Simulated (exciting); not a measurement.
# The Mg K edge of MgO from the Bethe–Salpeter equation

MgO (space group P6₃/mmc, No. 194), a = 3.486 Å and c = 4.178 Å. The absorbing Mg atom has five O at 2.01 to 2.09 Å as nearest neighbours. The all-electron program exciting solved the Bethe–Salpeter equation for the Mg K edge on LDA bands, with 18 empty bands on 5 × 5 × 3 k-points and a Lorentzian half width of 0.45 eV. One curve leaves out the interaction between the excited electron and the core hole.

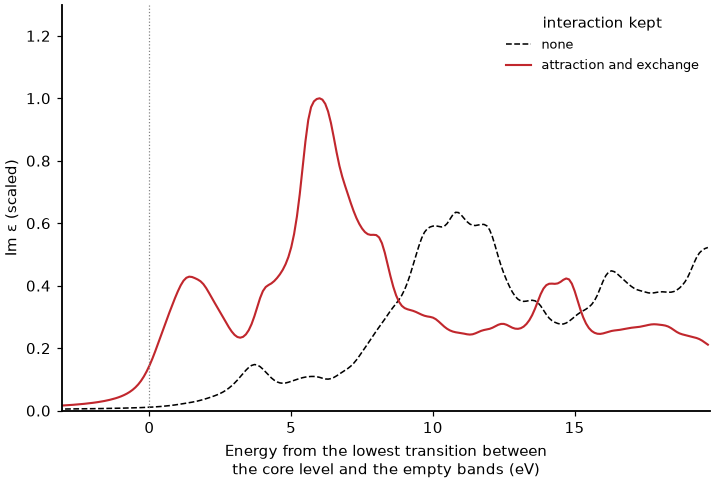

Of the absorption drawn, the part below 3 eV rises from 2 to 15 %: the attraction between the electron and the hole moves weight down. The first bright line lies 0.1 eV above the plot's zero but 0.5 eV below the lowest transition that this mesh of k-points holds: the core hole attracts the electron, but whether it binds it this run doesn't tell. On 75 k-points such energies aren't converged. Leaving out the exchange part of the interaction changes the curve by at most 1 % of its height. Fine structure above the first lines is partly a ripple of the mesh. The computed onset is no measured edge energy, so only energy differences are shown. MgO normally takes another structure (Fm3̄m).

Wall times in the study that this comes from, which may hold more runs than are used here (exciting, LDA, LAPW, MgO, 4 atoms), on shared hosts:

| run | k-mesh | empty bands | hardware | runs | wall time |
| --- | --- | --- | --- | --- | --- |
| SCF | 5×5×4 | – | 4 MPI ranks of Intel Xeon at 2.70GHz | 2 | 26 to 30 s each |
| core-level BSE | 5×5×3 | 18 | 4 MPI ranks of Intel Xeon at 2.70GHz | 1 | 13 min |
| independent-particle core spectrum, from stored matrix elements | 5×5×3 | 18 | 4 threads of Intel Xeon at 2.70GHz | 1 | 1.5 s |
| core-level BSE without exchange, from stored matrix elements | 5×5×3 | 18 | 4 threads of Intel Xeon at 2.70GHz | 1 | 26 s |

Each time is that of one step. Some steps read the files of earlier runs, which need not all be listed here.
